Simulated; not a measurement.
Geometry relaxation of C₉H₇NO₂RuS (charge +1) (part 1 of 3)

- system: C₉H₇NO₂RuS (Ru(C5H4Me)(CO)2(SCN)), charge +1, multiplicity 2
- method: UKS r2SCAN-D4/def2-SVP

The geometry: r2SCAN-D4/def2-SVP start. Figures and captions count atoms from 1; the log counts them from 0 in places.

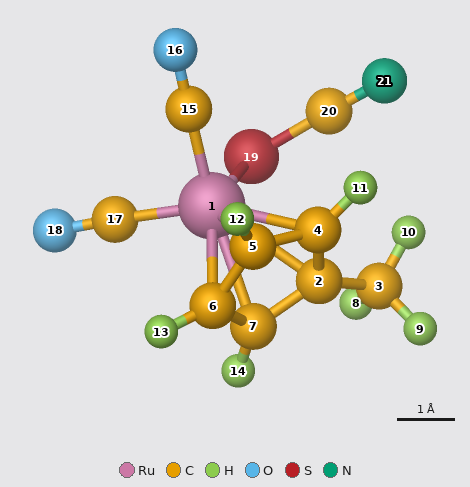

Figure 1. The input geometry (ball-and-stick view, seen at a tilt; atoms are numbered from 1 in the order of the input). Sticks mark near contacts.

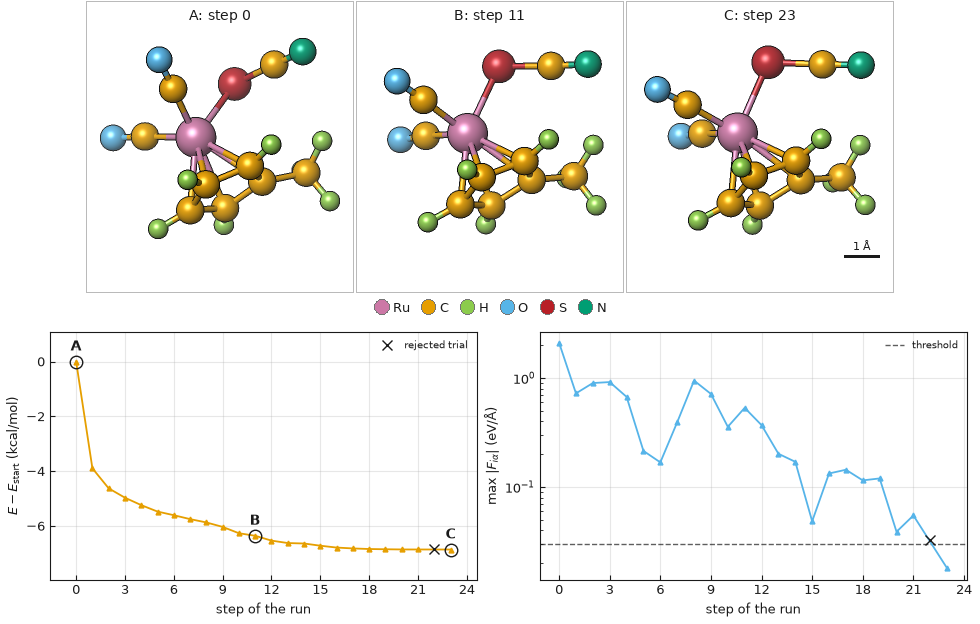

Figure 2. Frames of the relaxation (ball-and-stick view, seen at a tilt) above the curves, on which the letters mark them (the first geometry is step 0 here and step 1 in the log).

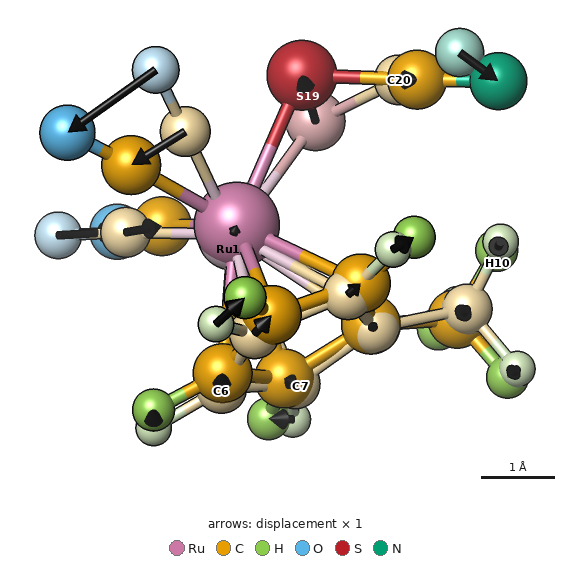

Figure 3. Start (faint) and end (solid) with the displacements as black arrows, at true length (ball-and-stick view, seen at a tilt). The two geometries are laid on each other by the best rigid fit. The largest move after the best rigid fit is that of O16, 1.51 Å. Largest moves by element: O 1.51 Å, S 1.16 Å, C 0.88 Å, N 0.67 Å, H 0.58 Å, Ru 0.15 Å. Among the contacts that change: Ru1–S19 2.423 → 2.329 Å, Ru1–C15 1.861 → 1.904 Å, Ru1–C7 2.281 → 2.249 Å, Ru1–C5 2.216 → 2.248 Å. Among the angles that change: Ru1–S19–C20 99.1° → 105.2°. The energy falls by 6.86 kcal/mol in 23 geometry steps. Largest force component: 2.1 eV/Å at the start, 0.018 eV/Å at the end. The line search rejected the trial step at point 22 (counted from 0) and went back. (Atoms are counted from 1 in the order of the input.)

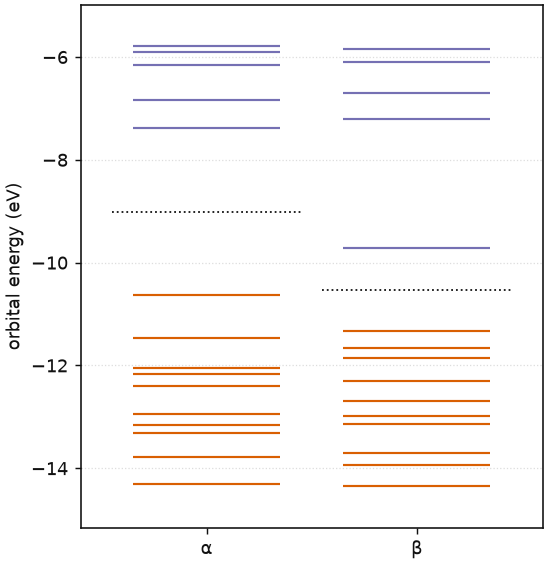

Figure 4. Orbital energies near the frontier for α and β spins; the dotted line parts filled from empty levels, and levels within 0.02 eV of each other stand side by side. α: highest filled −10.63 eV, lowest empty −7.39 eV, 3.24 eV apart; β: highest filled −11.34 eV, lowest empty −9.72 eV, 1.62 eV apart.

The input and output of the run follow.

The input:
```yaml
crystal:
  periodic: [false, false, false]
  atoms:
    - {symbol: Ru, position_ang: [0.494727, 0.603150, -0.756468]}
    - {symbol: C, position_ang: [-0.731661, -0.245782, 1.043927]}
    - {symbol: C, position_ang: [-1.847122, -1.231649, 0.996054]}
    - {symbol: C, position_ang: [0.661521, -0.555825, 1.181549]}
    - {symbol: C, position_ang: [1.391577, 0.681548, 1.268687]}
    - {symbol: C, position_ang: [0.456006, 1.752038, 1.142262]}
    - {symbol: C, position_ang: [-0.855977, 1.176768, 0.989939]}
    - {symbol: H, position_ang: [-2.671309, -0.874520, 0.363460]}
    - {symbol: H, position_ang: [-2.236805, -1.380641, 2.017337]}
    - {symbol: H, position_ang: [-1.503681, -2.203911, 0.616400]}
    - {symbol: H, position_ang: [1.078069, -1.562371, 1.240875]}
    - {symbol: H, position_ang: [2.467062, 0.783942, 1.417368]}
    - {symbol: H, position_ang: [0.690876, 2.816186, 1.181587]}
    - {symbol: H, position_ang: [-1.792330, 1.726861, 0.891500]}
    - {symbol: C, position_ang: [2.048791, 0.089377, -1.642573]}
    - {symbol: O, position_ang: [3.032162, -0.227314, -2.150545]}
    - {symbol: C, position_ang: [0.274181, 2.064573, -1.892356]}
    - {symbol: O, position_ang: [0.140836, 3.004861, -2.546199]}
    - {symbol: S, position_ang: [-0.813252, -0.776153, -2.259344]}
    - {symbol: C, position_ang: [-0.303080, -2.288665, -1.741526]}
    - {symbol: N, position_ang: [0.019409, -3.352492, -1.361934]}
basis:
  gaussian: {orbitals: def2-SVP}
total_charge: 1
magnetization: {spin_polarized: true, initial_magnetization: 1}
hamiltonian: {xc: r2scan, dispersion: d4}
scf: {lower_state_search: "off"}
output: {orbitals: {seedname: orbitals}}
relax: {f_tol: 0.03, max_steps: 70}
```

Launched with:
```bash
dft run in.yaml --threads 4 --pin off --events-out ev --progress --plain --max-ram 6963MiB
```

Output:
```
Functional definition: r2SCAN
  name "r2SCAN"
  cite "Furness, Kaplan, Ning, Perdew & Sun, J. Phys. Chem. Lett. 11, 8208 (2020) doi:10.1021/acs.jpclett.0c02405"
  cite "Furness, Kaplan, Ning, Perdew & Sun, J. Phys. Chem. Lett. 11, 9248 (2020) doi:10.1021/acs.jpclett.0c03077"
  parent r2scan
  parameter k0 = 0.174
  parameter k1 = 0.065
  parameter a1 = 4.9479
  exchange = r2scan_x(k0 = k0, k1 = k1, a1 = a1)
  correlation = r2scan_c
these checks for a lower state are left out or cut short: stability, starts, cluster_reference, orbital_swaps, neighbouring_geometries, increment
2790 factors; their error is unknown
mean field evaluation 1: about -28393.0544 eV, gradient 7.5e1 eV
mean field evaluation 2: about -28145.7259 eV, gradient 2.2e2 eV
mean field evaluation 4: about -28401.0135 eV, gradient 7.0e1 eV
mean field evaluation 8: about -28421.4554 eV, gradient 2.0e0 eV
mean field evaluation 16: about -28421.3518 eV, gradient 6.6e-2 eV
mean field evaluation 32: about -28421.3518 eV, gradient 7.6e-5 eV
mean field -28421.35180792 eV, -1044.4654142568 hartree, gradient 4.2e-6 eV, S^2 0.760634; 0 other end points of the search recorded, 0 dependent functions left out
the calculation of the forces begins
reference -28421.35182659 eV, -1044.4654149430 hartree; 58, 57 occupied and 194, 195 virtual orbitals, 2790 factors
relax step   1: F+E_penalty+E_count = -28421.58593234 eV  Δ(F+E_penalty+E_count) = +0.000e0 eV  max|allowed force component| = 2.109e0 eV/Å  Δτ_max = 0.0000 Å  (33 SCF iters, accepted)
these checks for a lower state are left out or cut short: stability, starts, cluster_reference, orbital_swaps, neighbouring_geometries, increment
2790 factors; their error is unknown
mean field -28421.52176745 eV, -1044.4716601543 hartree, gradient 2.5e-6 eV, S^2 0.760209; 0 other end points of the search recorded, 0 dependent functions left out
[... from here on the field's lines of each further geometry are left out, up to the last ...]
relax step   2: F+E_penalty+E_count = -28421.75495225 eV  Δ(F+E_penalty+E_count) = -1.690e-1 eV  max|allowed force component| = 7.240e-1 eV/Å  Δτ_max = 0.1925 Å  (40 SCF iters, accepted)
relax step   3: F+E_penalty+E_count = -28421.78662034 eV  Δ(F+E_penalty+E_count) = -3.167e-2 eV  max|allowed force component| = 9.010e-1 eV/Å  Δτ_max = 0.1906 Å  (37 SCF iters, accepted)
relax step   4: F+E_penalty+E_count = -28421.80143391 eV  Δ(F+E_penalty+E_count) = -1.481e-2 eV  max|allowed force component| = 9.193e-1 eV/Å  Δτ_max = 0.1952 Å  (33 SCF iters, accepted)
relax step   5: F+E_penalty+E_count = -28421.81317915 eV  Δ(F+E_penalty+E_count) = -1.175e-2 eV  max|allowed force component| = 6.728e-1 eV/Å  Δτ_max = 0.0841 Å  (35 SCF iters, accepted)
relax step   6: F+E_penalty+E_count = -28421.82337544 eV  Δ(F+E_penalty+E_count) = -1.020e-2 eV  max|allowed force component| = 2.148e-1 eV/Å  Δτ_max = 0.0834 Å  (31 SCF iters, accepted)
relax step   7: F+E_penalty+E_count = -28421.82912452 eV  Δ(F+E_penalty+E_count) = -5.749e-3 eV  max|allowed force component| = 1.686e-1 eV/Å  Δτ_max = 0.1036 Å  (33 SCF iters, accepted)
relax step   8: F+E_penalty+E_count = -28421.83533160 eV  Δ(F+E_penalty+E_count) = -6.207e-3 eV  max|allowed force component| = 3.934e-1 eV/Å  Δτ_max = 0.1310 Å  (34 SCF iters, accepted)
relax step   9: F+E_penalty+E_count = -28421.84057866 eV  Δ(F+E_penalty+E_count) = -5.247e-3 eV  max|allowed force component| = 9.491e-1 eV/Å  Δτ_max = 0.1956 Å  (34 SCF iters, accepted)
relax step  10: F+E_penalty+E_count = -28421.84765520 eV  Δ(F+E_penalty+E_count) = -7.077e-3 eV  max|allowed force component| = 7.156e-1 eV/Å  Δτ_max = 0.0742 Å  (28 SCF iters, accepted)
relax step  11: F+E_penalty+E_count = -28421.85767029 eV  Δ(F+E_penalty+E_count) = -1.002e-2 eV  max|allowed force component| = 3.574e-1 eV/Å  Δτ_max = 0.1951 Å  (31 SCF iters, accepted)
relax step  12: F+E_penalty+E_count = -28421.86171017 eV  Δ(F+E_penalty+E_count) = -4.040e-3 eV  max|allowed force component| = 5.334e-1 eV/Å  Δτ_max = 0.1952 Å  (33 SCF iters, accepted)
relax step  13: F+E_penalty+E_count = -28421.86934534 eV  Δ(F+E_penalty+E_count) = -7.635e-3 eV  max|allowed force component| = 3.701e-1 eV/Å  Δτ_max = 0.0763 Å  (29 SCF iters, accepted)
relax step  14: F+E_penalty+E_count = -28421.87320921 eV  Δ(F+E_penalty+E_count) = -3.864e-3 eV  max|allowed force component| = 2.022e-1 eV/Å  Δτ_max = 0.0437 Å  (28 SCF iters, accepted)
relax step  15: F+E_penalty+E_count = -28421.87392241 eV  Δ(F+E_penalty+E_count) = -7.132e-4 eV  max|allowed force component| = 1.705e-1 eV/Å  Δτ_max = 0.0458 Å  (27 SCF iters, accepted)
relax step  16: F+E_penalty+E_count = -28421.87741376 eV  Δ(F+E_penalty+E_count) = -3.491e-3 eV  max|allowed force component| = 4.857e-2 eV/Å  Δτ_max = 0.0597 Å  (28 SCF iters, accepted)
relax step  17: F+E_penalty+E_count = -28421.88035101 eV  Δ(F+E_penalty+E_count) = -2.937e-3 eV  max|allowed force component| = 1.333e-1 eV/Å  Δτ_max = 0.1068 Å  (33 SCF iters, accepted)
relax step  18: F+E_penalty+E_count = -28421.88172265 eV  Δ(F+E_penalty+E_count) = -1.372e-3 eV  max|allowed force component| = 1.443e-1 eV/Å  Δτ_max = 0.0652 Å  (31 SCF iters, accepted)
relax step  19: F+E_penalty+E_count = -28421.88264388 eV  Δ(F+E_penalty+E_count) = -9.212e-4 eV  max|allowed force component| = 1.152e-1 eV/Å  Δτ_max = 0.0616 Å  (31 SCF iters, accepted)
relax step  20: F+E_penalty+E_count = -28421.88303536 eV  Δ(F+E_penalty+E_count) = -3.915e-4 eV  max|allowed force component| = 1.201e-1 eV/Å  Δτ_max = 0.0439 Å  (27 SCF iters, accepted)
relax step  21: F+E_penalty+E_count = -28421.88334140 eV  Δ(F+E_penalty+E_count) = -3.060e-4 eV  max|allowed force component| = 3.892e-2 eV/Å  Δτ_max = 0.0115 Å  (30 SCF iters, accepted)
relax step  22: F+E_penalty+E_count = -28421.88339573 eV  Δ(F+E_penalty+E_count) = -5.433e-5 eV  max|allowed force component| = 5.491e-2 eV/Å  Δτ_max = 0.0096 Å  (31 SCF iters, accepted)
the calculation of the forces begins
reference -28421.65182200 eV, -1044.4764395709 hartree; 58, 57 occupied and 194, 195 virtual orbitals, 2790 factors
relax step  23: F+E_penalty+E_count = -28421.88314320 eV  Δ(F+E_penalty+E_count) = +2.525e-4 eV  max|allowed force component| = 3.284e-2 eV/Å  Δτ_max = 0.0129 Å  (28 SCF iters, rejected (line search))
these checks for a lower state are left out or cut short: stability, starts, cluster_reference, orbital_swaps, neighbouring_geometries, increment
2790 factors; their error is unknown
mean field evaluation 224: about -28421.6521 eV, gradient 2.4e-6 eV
mean field -28421.65213479 eV, -1044.4764510657 hartree, gradient 2.4e-6 eV, S^2 0.758486; 0 other end points of the search recorded, 0 dependent functions left out
the calculation of the forces begins
reference -28421.65215306 eV, -1044.4764517370 hartree; 58, 57 occupied and 194, 195 virtual orbitals, 2790 factors
relax step  24: F+E_penalty+E_count = -28421.88342973 eV  Δ(F+E_penalty+E_count) = -3.400e-5 eV  max|allowed force component| = 1.798e-2 eV/Å  Δτ_max = 0.0055 Å  (22 SCF iters, accepted)
Total energy: -28421.88344800 eV, -1044.4849516693 hartree
Atom 0 at     0.562178     0.480491    -0.809138 Å, force    -0.002740    -0.002655     0.012861 eV/Å
Atom 1 at    -0.775319    -0.213954     0.949279 Å, force     0.004446     0.004142    -0.007810 eV/Å
Atom 2 at    -2.057520    -0.963988     0.912068 Å, force     0.001684     0.000003    -0.000016 eV/Å
Atom 3 at     0.550874    -0.774174     1.083764 Å, force     0.000469     0.001643    -0.002772 eV/Å
Atom 4 at     1.486304     0.288514     1.230722 Å, force    -0.001842     0.001144    -0.003203 eV/Å
Atom 5 at     0.770397     1.533619     1.135785 Å, force     0.000292     0.001908    -0.003276 eV/Å
Atom 6 at    -0.615882     1.213697     0.961246 Å, force     0.002706    -0.001951    -0.002030 eV/Å
Atom 7 at    -2.853244    -0.392742     0.414958 Å, force     0.000029     0.000400    -0.000333 eV/Å
Atom 8 at    -2.380669    -1.150319     1.951665 Å, force    -0.000914     0.000134     0.000516 eV/Å
Atom 9 at    -1.946280    -1.949025     0.436862 Å, force    -0.001023     0.000601     0.000327 eV/Å
Atom 10 at     0.783149    -1.841753     1.096316 Å, force    -0.000075     0.001059    -0.000801 eV/Å
Atom 11 at     2.561687     0.177415     1.384086 Å, force     0.002288    -0.000458     0.000677 eV/Å
Atom 12 at     1.194100     2.533713     1.237347 Å, force     0.000077     0.000320     0.001199 eV/Å
Atom 13 at    -1.429792     1.937375     0.876451 Å, force    -0.000615     0.000944    -0.000242 eV/Å
Atom 14 at     2.238769     0.941628    -1.584171 Å, force    -0.017981    -0.001055     0.009052 eV/Å
Atom 15 at     3.258466     1.239875    -1.998683 Å, force     0.010082     0.001467    -0.003318 eV/Å
Atom 16 at    -0.275556     1.743476    -1.957683 Å, force     0.009836    -0.009049     0.011837 eV/Å
Atom 17 at    -0.796480     2.534583    -2.593692 Å, force    -0.007184     0.007348    -0.005786 eV/Å
Atom 18 at     0.236129    -1.212278    -2.375472 Å, force    -0.001139    -0.011322    -0.002670 eV/Å
Atom 19 at    -0.122650    -2.577633    -1.478630 Å, force     0.000815     0.005988    -0.005417 eV/Å
Atom 20 at    -0.388662    -3.548540    -0.873079 Å, force     0.000789    -0.000613     0.001205 eV/Å
Dipole moment:    -0.051504     0.584939     0.749808 e Å
Checks for a lower state left out: stability, starts, cluster_reference, orbital_swaps, neighbouring_geometries, increment
```

Trajectory as extended XYZ (Å, eV, eV/Å), 23 of the 24 frames kept, from step=1 to step=24:
```
21
Properties=species:S:1:pos:R:3:forces:R:3 step=1 energy=-28421.58593
Ru    0.4947    0.6031   -0.7565   -1.8463  -0.9427   0.1410
C    -0.7317   -0.2458    1.0439    0.0185  -0.3282   0.1255
C    -1.8471   -1.2316    0.9961    0.1122   0.0585  -0.1446
C     0.6615   -0.5558    1.1815    0.0728  -0.0271   0.0085
C     1.3916    0.6815    1.2687    0.0370  -0.1305  -0.0265
C     0.4560    1.7520    1.1423   -0.0569   0.0697  -0.0363
C    -0.8560    1.1768    0.9899    0.1879   0.2446  -0.1731
H    -2.6713   -0.8745    0.3635   -0.0940   0.0194   0.0668
H    -2.2368   -1.3806    2.0173    0.0080   0.0031  -0.0075
H    -1.5037   -2.2039    0.6164   -0.0317  -0.0447   0.1341
H     1.0781   -1.5624    1.2409    0.0368  -0.0140   0.0697
H     2.4671    0.7839    1.4174    0.0414   0.0066   0.0211
H     0.6909    2.8162    1.1816   -0.0017   0.0360   0.0125
H    -1.7923    1.7269    0.8915   -0.0174   0.0489  -0.0075
C     2.0488    0.0894   -1.6426    2.1091  -0.3295  -0.6858
O     3.0322   -0.2273   -2.1505   -0.9169   0.2007   0.3925
C     0.2742    2.0646   -1.8924   -0.1981   1.5276  -0.8902
O     0.1408    3.0049   -2.5462    0.1105  -0.8539   0.5780
S    -0.8133   -0.7762   -2.2593    0.6553   0.1834   0.5063
C    -0.3031   -2.2887   -1.7415   -0.3199   0.5042  -0.1246
N     0.0194   -3.3525   -1.3619    0.0935  -0.2322   0.0403
```

Run time: the r2SCAN-D4/def2-SVP relaxation behind this (21 atoms in its input) needed 8.1 min on 4 threads of Arm Neoverse V1. The host was shared, so the time is rough. The program was a development build.
